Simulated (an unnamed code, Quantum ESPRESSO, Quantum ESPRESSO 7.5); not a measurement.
# Pb(100), 7 layers: vacuum level and surface dipole

How much energy does it take to lift an electron out of Pb(100), 7 layers, and how far do the settings matter?

Main program and level: Quantum ESPRESSO 7.5; plane-wave DFT, PBE, GBRV ultrasoft pseudopotentials (geometry and cross-check by the unnamed code with PAW datasets; geometry under PBE).

**What experiment says.**

For Pb (polycrystalline sample, no single face), “Anisotropic work function of elemental crystals” (2019, arxiv:1902.07811) quotes earlier work: work function, loosely compared (polycrystalline sample, no single face) 4.25 eV.

Most raw output is cut from this account.

## 1. The starting structure

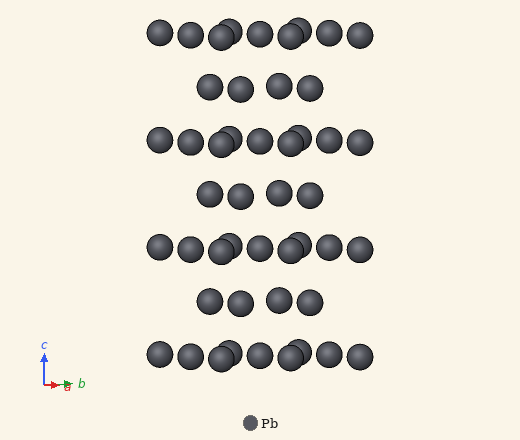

The starting structure, seen from the side, with the c axis up (lead dark grey). 2×2×1 cells are drawn. Some periodic images of atoms are drawn too.

The cell holds 7 atoms: 7 Pb. Cell: a = 3.500 Å, b = 3.500 Å, c = 30.850 Å, α = 90.0°, β = 90.0°, γ = 90.0°. It derives from Pb. Vacuum lies along c.

Coordinates:

```cif
data_structure
_symmetry_space_group_name_H-M 'P 1'
_symmetry_Int_Tables_number 1
_cell_length_a 3.5002
_cell_length_b 3.5002
_cell_length_c 30.8500
_cell_angle_alpha 90.000
_cell_angle_beta 90.000
_cell_angle_gamma 90.000
_cell_volume 377.95
loop_
_atom_site_label
_atom_site_type_symbol
_atom_site_fract_x
_atom_site_fract_y
_atom_site_fract_z
_atom_site_occupancy
Pb1 Pb 0.00000 0.00000 0.25932 1
Pb2 Pb 0.50000 0.50000 0.33955 1
Pb3 Pb 0.00000 0.00000 0.41977 1
Pb4 Pb 0.50000 0.50000 0.50000 1
Pb5 Pb 0.00000 0.00000 0.58023 1
Pb6 Pb 0.50000 0.50000 0.66045 1
Pb7 Pb 0.00000 0.00000 0.74068 1
```

## 2. Geometry from the unnamed code

The geometry comes first, from a plane-wave PAW code, so that the later runs on this slab share one structure.

Input file input.yaml:

```yaml
crystal:
  lattice:
    - [3.5001785669, 0.0, 0.0]
    - [0.0, 3.5001785669, 0.0]
    - [0.0, 0.0, 30.85]
  atoms:
    - { symbol: Pb, position: [0.0, 0.0, 0.2593192869] }
    - { symbol: Pb, position: [0.5, 0.5, 0.3395461912] }
    - { symbol: Pb, position: [0.0, 0.0, 0.4197730956] }
    - { symbol: Pb, position: [0.5, 0.5, 0.5] }
    - { symbol: Pb, position: [0.0, 0.0, 0.5802269044] }
    - { symbol: Pb, position: [0.5, 0.5, 0.6604538088] }
    - { symbol: Pb, position: [0.0, 0.0, 0.7406807131] }
kpoints:
  mp_grid: { grid: [8, 8, 1] }
hamiltonian:
  xc: pbe
scf:
  occupations: { method: fermi_dirac, width: 0.1 }
  convergence: { dr2_threshold: 1.0e-08 }
efield:
  axis: 3
  dipole_correction: true
  ramp_position: 0.97
  ramp_width: 0.04
relax:
  f_tol: 0.01
  constraints: [{ sites: [2, 3, 4] }]
output:
  write_potential: true
  write_density: true
  volumetric_format: npy
```

Started as:

```sh
dft run input.yaml --threads 4 --pin off --max-ram 8192MiB --backend cpu --events-out ev --progress --plain --runs-dir out
```

Wall time 31 s (4 threads of Arm Neoverse V2, shared host); peak memory 0.71 GiB.

Relaxation path:

```
step  energy less that of the first step (eV)  largest force component (eV/Å)
   1                                   0.0000                          0.4071
   2                                  -0.0840                          0.1028
   3                                  -0.0925                          0.0220
   4                                  -0.0928                          0.0255
   5                                  -0.0931                          0.0016
```

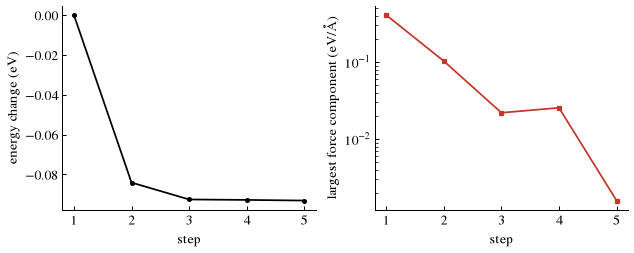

Energy and largest force along the relaxation.

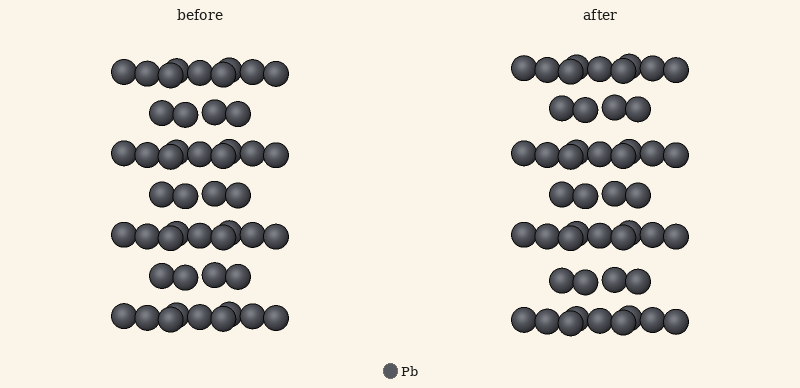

Before and after, at one scale.

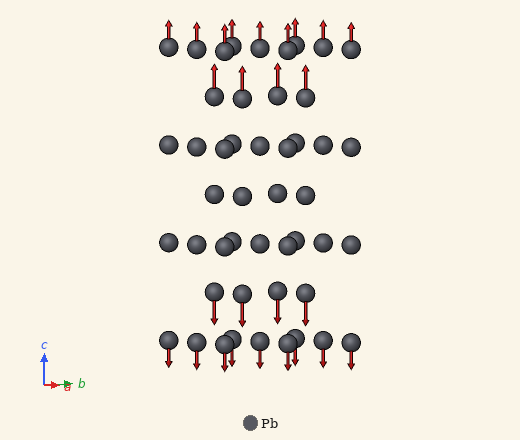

Displacements in the relaxation, exaggerated; the longest in the cell stands for 0.29 Å. 2×2×1 cells are drawn. Some periodic images of atoms are drawn too.

The atoms that moved most (Å):

| atom | dx | dy | dz | length |
| --- | --- | --- | --- | --- |
| Pb6 | 0.000 | 0.000 | 0.290 | 0.290 |
| Pb2 | 0.000 | 0.000 | -0.290 | 0.290 |
| Pb7 | 0.000 | 0.000 | 0.226 | 0.226 |
| Pb1 | 0.000 | 0.000 | -0.226 | 0.226 |

The relaxation lowers the energy by 13 meV an atom. Held were the atoms numbered 3, 4 and 5; the forces quoted are those on the free ones.

Numbers from this step:

```
free energy                     : -83344.5085 eV
energy at zero smearing         : -83344.4548 eV
smearing term TS                : 0.1073 eV
Fermi energy                    : 4.476 eV
symmetry operations             : 8
work function of the upper face : 3.807 eV
work function of the lower face : 3.807 eV
dipole along the normal         : 1.88e-6 e·Å
```

## 3. SCF with pw.x

One self-consistent run gives the Fermi level and the density from which pp.x builds the potential.

Level of this step: plane-wave DFT, PBE, GBRV ultrasoft pseudopotentials (Quantum ESPRESSO 7.5).

Input file scf.in:

```
&control
  prefix = 'scf'
  outdir = './out'
  pseudo_dir = './pseudo'
  calculation = 'scf'
  tprnfor = .true.
/
&system
  ibrav = 0
  nat = 7
  ntyp = 1
  ecutwfc = 40
  ecutrho = 200
  occupations = 'smearing'
  smearing = 'mv'
  degauss = 0.02
/
&electrons
  conv_thr = 1e-07
  mixing_beta = 0.4
  electron_maxstep = 120
  mixing_mode = 'local-TF'
/
ATOMIC_SPECIES
  Pb  207.2000  pb_pbe_v1.uspp.F.UPF
CELL_PARAMETERS angstrom
  3.50017856690000 0.00000000000000 0.00000000000000
  0.00000000000000 3.50017856690000 0.00000000000000
  0.00000000000000 0.00000000000000 30.85000000000000
ATOMIC_POSITIONS crystal
  Pb  0.000000000000 0.000000000000 0.251987716734
  Pb  0.500000000000 0.500000000000 0.330137607711
  Pb  0.000000000000 0.000000000000 0.419773095600
  Pb  0.500000000000 0.500000000000 0.500000000000
  Pb  0.000000000000 0.000000000000 0.580226904400
  Pb  0.500000000000 0.500000000000 0.669862393761
  Pb  0.000000000000 0.000000000000 0.748012283665
K_POINTS automatic
  8 8 1 0 0 0
```

Started as:

```sh
OMP_NUM_THREADS=1 mpirun -n 4 pw.x -nk 4 -in scf.in > scf.out
```

Numbers from this step:

```
free energy  : -15633.8385 eV
Fermi energy : 4.628 eV
```

The run needed 11 iterations to bring the estimated error under 1e-07 Ry; the largest force on any atom, held or free, is 0.14 eV/Å.

## 4. Potential by pp.x

plot_num = 11 writes the bare and Hartree potential. It leaves out exchange and correlation, which fade slowly, so it flattens close to the surface.

Input file pot.in:

```
&inputpp
  prefix = 'scf'
  outdir = './out'
  filplot = 'pot.dat'
  plot_num = 11
/
```

Started as:

```sh
OMP_NUM_THREADS=1 mpirun -n 4 pp.x -in pot.in > pot.out
```

Numbers from this step:

* work function of the upper face: 3.842 eV
* slope of the potential above: 6.24e-4 eV/Å
* upper vacuum line continued to the top atoms, over the Fermi level: 3.839 eV
* work function of the lower face: 3.842 eV
* slope of the potential below: -4.06e-4 eV/Å
* lower vacuum line continued to the bottom atoms, over the Fermi level: 3.840 eV

The potential energy, planar mean oscillates, so the rows of the table below give means over windows of 2.51 Å about each position, cut where the curve ends. Its maxima inside the range that stand out by 2 % of the span (Å: eV): 9.0: -0.320, 11.5: 1.21, 14.2: 0.0102, 16.7: 0.0102, 19.3: 1.21, 21.8: -0.320. Its minima: 7.8: -13.5, 10.2: -13.5, 12.9: -13.5, 15.4: -13.5, 17.9: -13.5, 20.7: -13.5, 23.1: -13.5.

Electrostatic potential energy of an electron; zero at the Fermi level. Potential energy, planar mean against z; means over each step:

```
z (Å)  potential energy, planar mean (eV)
 1.25                                3.84
 3.76                                3.83
 6.27                               0.257
 8.79                               -6.99
11.29                               -4.85
13.80                               -6.57
16.31                               -6.59
18.82                               -5.12
21.33                               -6.79
23.84                               -4.35
26.35                                3.79
28.86                                3.84
```

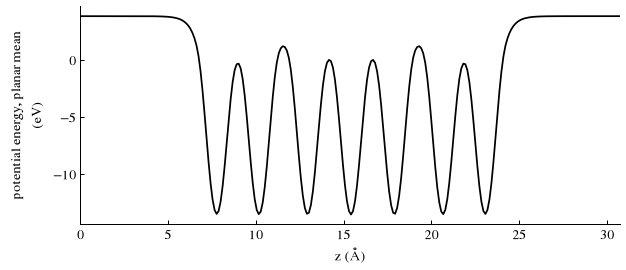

Potential energy, planar mean against z.

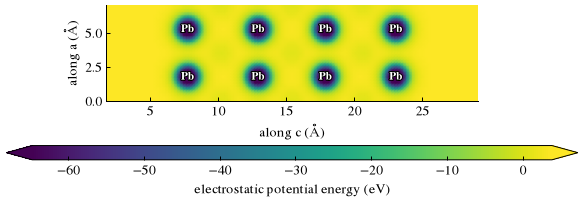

Electrostatic potential energy in the ca plane at fractional y = 0.000, with atoms of Pb within 0.2 Å of it. With pseudopotentials it is smooth inside the atoms' cores, unlike the true potential. The map starts off the cell's origin, so that atoms lie inside it. The far vacuum is left out of the map.

The vacuum is flat to 0.6 meV/Å, so its level is well defined. Inside the slab the curve depends on the local part of the pseudopotentials; only the vacuum level has a meaning of its own.

## 5. Macroscopic average

average.x takes the planar mean and smooths it over a window of one repeat.

Input file avg.in:

```
1
pot.dat
1.0
499
3
4.6770721584
```

Started as:

```sh
OMP_NUM_THREADS=1 average.x < avg.in > avg.out
```

Numbers from this step:

| Quantity | Value |
| --- | --- |
| average.x's running mean inside the slab, on the run's own zero | -1.514 eV |
| mean potential by an exact Fourier window inside the slab, on the run's own zero | -1.514 eV |

The potential energy (planar mean) oscillates, so the rows of the table below give means over windows of 2.6 Å about each position, cut where the curve ends. Its maxima inside the range that stand out by 2 % of the span (Å: eV): 9.0: -0.292, 11.6: 1.21, 14.2: 0.00335, 16.7: 0.00290, 19.3: 1.21, 21.9: -0.292. Its minima: 7.8: -13.5, 10.2: -13.5, 13.0: -13.5, 15.5: -13.5, 17.9: -13.5, 20.6: -13.5, 23.1: -13.5.

Electrostatic potential energy of an electron; zero at the Fermi level; window 2.4750 Å. Table of potential energy by z; means over each step:

| z (Å) | planar mean (eV) | running mean (eV) |
| --- | --- | --- |
| 1.30 | 3.84 | 3.84 |
| 3.90 | 3.83 | 3.80 |
| 6.50 | -1.36 | -1.29 |
| 9.10 | -7.22 | -6.69 |
| 11.70 | -5.00 | -5.45 |
| 14.30 | -6.85 | -6.51 |
| 16.90 | -6.79 | -6.49 |
| 19.50 | -5.04 | -5.46 |
| 22.10 | -7.16 | -6.66 |
| 24.70 | 0.856 | 0.0311 |
| 27.30 | 3.84 | 3.82 |
| 29.90 | 3.84 | 3.84 |

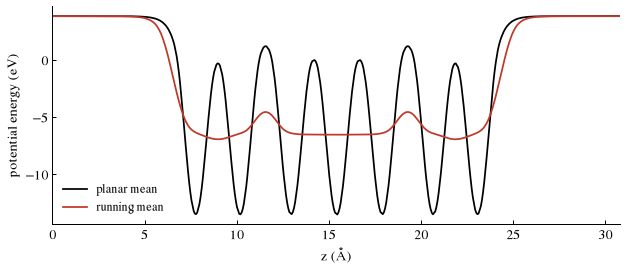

Potential energy against z.

Where the running mean is not flat inside, average.x's window, rounded to the grid, doesn't match the spacings there.

## 6. Valence density

plot_num = 0 writes the valence density.

Input file rho.in:

```
&inputpp
  prefix = 'scf'
  outdir = './out'
  filplot = 'rho.dat'
  plot_num = 0
/
```

Started as:

```sh
OMP_NUM_THREADS=1 mpirun -n 4 pp.x -in rho.in > rho.out
```

Read from the output:

```
electrons by integration : 98.00 e
```

The valence density, planar mean oscillates, so the rows of the table below give means over windows of 2.29 Å about each position, cut where the curve ends. Its maxima inside the range that stand out by 2 % of the span (Å: e/Å³): 7.9: 0.812, 10.1: 0.813, 13.1: 0.813, 15.5: 0.812, 17.7: 0.813, 20.8: 0.813, 23.0: 0.812. Its minima: 9.0: 0.156, 11.5: 0.100, 14.2: 0.143, 16.7: 0.143, 19.3: 0.100, 21.8: 0.156.

Mean over planes. Table of valence density, planar mean by z; means over each step:

```csv
z (Å),"valence density, planar mean (e/Å³)"
1.15,0
3.44,1.2e-4
5.72,0.0285
8.02,0.483
10.30,0.481
12.59,0.469
14.88,0.471
17.18,0.454
19.46,0.338
21.75,0.456
24.04,0.311
26.34,0.00147
28.62,7.4e-6
```

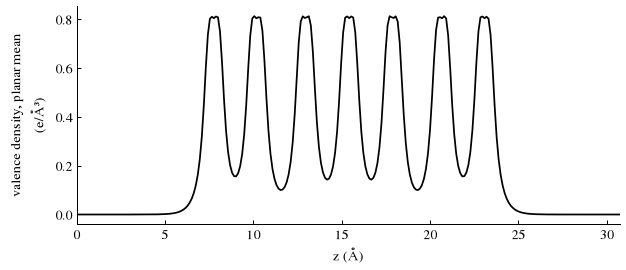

Valence density, planar mean against z.

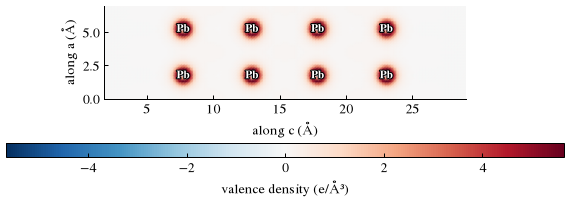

Valence density in the ca plane at fractional y = 0.000, with atoms of Pb within 0.2 Å of it. It is the smooth field of the valence electrons, not physical close to the nuclei. The map starts off the cell's origin, so that atoms lie inside it. The far vacuum is left out of the map.

The density integrates to 98.000 electrons, as the 98 of the input ask.

## 7. Projections on atomic orbitals

projwfc.x splits the states by atom and orbital; the spilling says how much the atomic basis misses.

Input file pdos.in:

```
&projwfc
  prefix = 'scf'
  outdir = './out'
  filpdos = 'pdos'
  Emin = -3.372
  Emax = 8.628
  DeltaE = 0.1
  ngauss = 0
  degauss = 0.01
/
```

Started as:

```sh
OMP_NUM_THREADS=1 mpirun -n 4 projwfc.x -in pdos.in > pdos.out
```

Numbers from this step:

- spilling of the projection: 0.0015

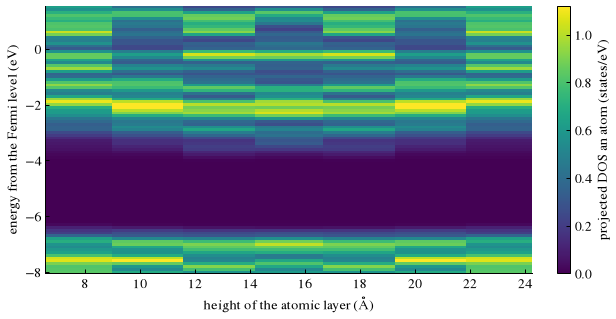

Projected DOS an atom over height of the atomic layer and energy from the Fermi level. Columns are the atomic layers from the bottom up.

The atomic orbitals miss 0.1 % of the occupied states; for empty states the projections can miss much more.

## 8. Ground state: open boundaries by the effective screening medium

Open boundaries by another road: assume_isolated = 'esm' with bc1, the slab centred on z = 0.

Input file esm.in:

```
&control
  prefix = 'esm'
  outdir = './out'
  pseudo_dir = './pseudo'
  calculation = 'scf'
  tprnfor = .true.
/
&system
  ibrav = 0
  nat = 7
  ntyp = 1
  ecutwfc = 40
  ecutrho = 200
  occupations = 'smearing'
  smearing = 'mv'
  degauss = 0.02
  assume_isolated = 'esm'
  esm_bc = 'bc1'
/
&electrons
  conv_thr = 1e-07
  mixing_beta = 0.4
  electron_maxstep = 120
  mixing_mode = 'local-TF'
/
ATOMIC_SPECIES
  Pb  207.2000  pb_pbe_v1.uspp.F.UPF
CELL_PARAMETERS angstrom
  3.50017856690000 0.00000000000000 0.00000000000000
  0.00000000000000 3.50017856690000 0.00000000000000
  0.00000000000000 0.00000000000000 30.85000000000000
ATOMIC_POSITIONS crystal
  Pb  0.000000000000 0.000000000000 -0.248012283465
  Pb  0.500000000000 0.500000000000 -0.169862392489
  Pb  0.000000000000 0.000000000000 -0.080226904600
  Pb  0.500000000000 0.500000000000 -0.000000000200
  Pb  0.000000000000 0.000000000000 0.080226904200
  Pb  0.500000000000 0.500000000000 0.169862393561
  Pb  0.000000000000 0.000000000000 0.248012283465
K_POINTS automatic
  8 8 1 0 0 0
```

Started as:

```sh
OMP_NUM_THREADS=1 mpirun -n 4 pw.x -nk 4 -in esm.in > esm.out
```

Numbers from this step:

| Item | Value |
| --- | --- |
| free energy | -15633.8386 eV |
| Fermi energy | -3.842 eV |
| vacuum line at the lower end of the cell, over the Fermi level | 3.842 eV |
| vacuum line at the upper end of the cell, over the Fermi level | 3.842 eV |

The potential energy, planar mean oscillates, so the rows of the table below give means over windows of 2.52 Å about each position, cut where the curve ends. Its maxima inside the range that stand out by 2 % of the span (Å: eV): -6.4: -0.318, -3.9: 1.21, -1.3: 0.0123, 1.3: 0.0123, 3.9: 1.21, 6.4: -0.318. Its minima: -7.7: -13.5, -5.3: -13.5, -2.5: -13.5, 0.0: -13.5, 2.5: -13.5, 5.3: -13.5, 7.7: -13.5.

Electrostatic potential energy of an electron; zero at the Fermi level. The potential energy, planar mean by z; means over each step:

```csv
z (Å),"potential energy, planar mean (eV)"
-14.16,3.84
-11.64,3.83
-9.12,0.0451
-6.60,-7.02
-4.08,-4.82
-1.56,-6.60
0.96,-6.62
3.48,-5.01
6.00,-6.87
8.52,-3.83
11.04,3.80
13.56,3.84
```

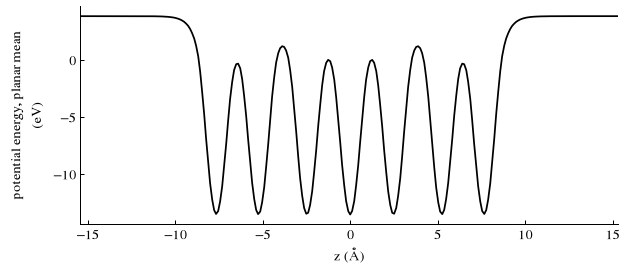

Potential energy, planar mean, plotted against z.

The vacuum levels are read from the outermost 0.7 Å of the cell on either side.

The run needed 18 iterations to bring the estimated error under 1e-07 Ry; the largest force on any atom, held or free, is 0.14 eV/Å.

The upper level is 3.842 eV against 3.842 eV from the periodic run.

## 9. SCF with pw.x: PBEsol, PseudoDojo norm-conserving

Next, another level on the same atoms.

Level of this step: plane-wave DFT, PBEsol, PseudoDojo norm-conserving pseudopotentials (Quantum ESPRESSO 7.5).

Input file dojo-pbesol.in:

```
&control
  prefix = 'dojo-pbesol'
  outdir = './out'
  pseudo_dir = './pseudo'
  calculation = 'scf'
  tprnfor = .true.
/
&system
  ibrav = 0
  nat = 7
  ntyp = 1
  ecutwfc = 48
  ecutrho = 192
  occupations = 'smearing'
  smearing = 'mv'
  degauss = 0.02
/
&electrons
  conv_thr = 1e-07
  mixing_beta = 0.4
  electron_maxstep = 120
  mixing_mode = 'local-TF'
/
ATOMIC_SPECIES
  Pb  207.2000  Pb.dojo-sr-pbesol-0.4.1-standard.upf
CELL_PARAMETERS angstrom
  3.50017856690000 0.00000000000000 0.00000000000000
  0.00000000000000 3.50017856690000 0.00000000000000
  0.00000000000000 0.00000000000000 30.85000000000000
ATOMIC_POSITIONS crystal
  Pb  0.000000000000 0.000000000000 0.251987716734
  Pb  0.500000000000 0.500000000000 0.330137607711
  Pb  0.000000000000 0.000000000000 0.419773095600
  Pb  0.500000000000 0.500000000000 0.500000000000
  Pb  0.000000000000 0.000000000000 0.580226904400
  Pb  0.500000000000 0.500000000000 0.669862393761
  Pb  0.000000000000 0.000000000000 0.748012283665
K_POINTS automatic
  8 8 1 0 0 0
```

Started as:

```sh
OMP_NUM_THREADS=1 mpirun -n 4 pw.x -nk 4 -in dojo-pbesol.in > dojo-pbesol.out
```

This step gave:

- free energy: -13384.1521 eV
- Fermi energy: 4.553 eV

## 10. Potential by pp.x

Input file dojo-pbesol.pot.in:

```
&inputpp
  prefix = 'dojo-pbesol'
  outdir = './out'
  filplot = 'dojo-pbesol.pot.dat'
  plot_num = 11
/
```

Started as:

```sh
OMP_NUM_THREADS=1 mpirun -n 4 pp.x -in dojo-pbesol.pot.in > dojo-pbesol.pot.out
```

Read from the output:

```
work function of the upper face                                       : 3.938 eV
slope of the potential above                                          : 5.13e-4 eV/Å
upper vacuum line continued to the top atoms, over the Fermi level    : 3.935 eV
work function of the lower face                                       : 3.938 eV
slope of the potential below                                          : -3.33e-4 eV/Å
lower vacuum line continued to the bottom atoms, over the Fermi level : 3.936 eV
```

The upper face goes from 3.842 eV (PBE, GBRV) to 3.938 eV, a change of +0.096 eV.

## 11. Ground state: Wu-Cohen, GBRV ultrasoft

Level of this step: plane-wave DFT, Wu-Cohen, GBRV ultrasoft pseudopotentials made under PBE (Quantum ESPRESSO 7.5). input_dft overrides the functional of the files.

gbrv-wc.in is the input of step 9 with these lines changed:

```diff
@@ -1,3 +1,3 @@
 &control
-  prefix = 'dojo-pbesol'
+  prefix = 'gbrv-wc'
   outdir = './out'
@@ -11,4 +11,5 @@
   ntyp = 1
-  ecutwfc = 48
-  ecutrho = 192
+  ecutwfc = 40
+  ecutrho = 200
+  input_dft = 'wc'
   occupations = 'smearing'
@@ -24,3 +25,3 @@
 ATOMIC_SPECIES
-  Pb  207.2000  Pb.dojo-sr-pbesol-0.4.1-standard.upf
+  Pb  207.2000  pb_pbe_v1.uspp.F.UPF
 CELL_PARAMETERS angstrom
```

Started as:

```sh
OMP_NUM_THREADS=1 mpirun -n 4 pw.x -nk 4 -in gbrv-wc.in > gbrv-wc.out
```

Read from the output:

```
free energy  : -15617.1680 eV
Fermi energy : 4.478 eV
```

## 12. Potential by pp.x

Input file gbrv-wc.pot.in:

```
&inputpp
  prefix = 'gbrv-wc'
  outdir = './out'
  filplot = 'gbrv-wc.pot.dat'
  plot_num = 11
/
```

Started as:

```sh
OMP_NUM_THREADS=1 mpirun -n 4 pp.x -in gbrv-wc.pot.in > gbrv-wc.pot.out
```

This step gave:

| Property | Result |
| --- | --- |
| work function of the upper face | 3.925 eV |
| slope of the potential above | 5.25e-4 eV/Å |
| upper vacuum line continued to the top atoms, over the Fermi level | 3.923 eV |
| work function of the lower face | 3.926 eV |
| slope of the potential below | -3.41e-4 eV/Å |
| lower vacuum line continued to the bottom atoms, over the Fermi level | 3.924 eV |

The upper face goes from 3.842 eV (PBE, GBRV) to 3.925 eV, a change of +0.083 eV.

[end of part 1 of 2]

[Logs are printed without paths, hosts, clocks, repeated set-up lines and the standing remarks that a program may print on its own settings, such as how far it seeks lower states.]

[Hosts, paths, dates, database ids (printed as entryN), source tags and the programs' standing remarks are cut or masked in the printed files.]

[Maps of the electrostatic potential energy from the unnamed code leave out the sawtooth potential of an applied field or a dipole correction, so their vacuum need not be flat; planar profiles and work functions include it.]
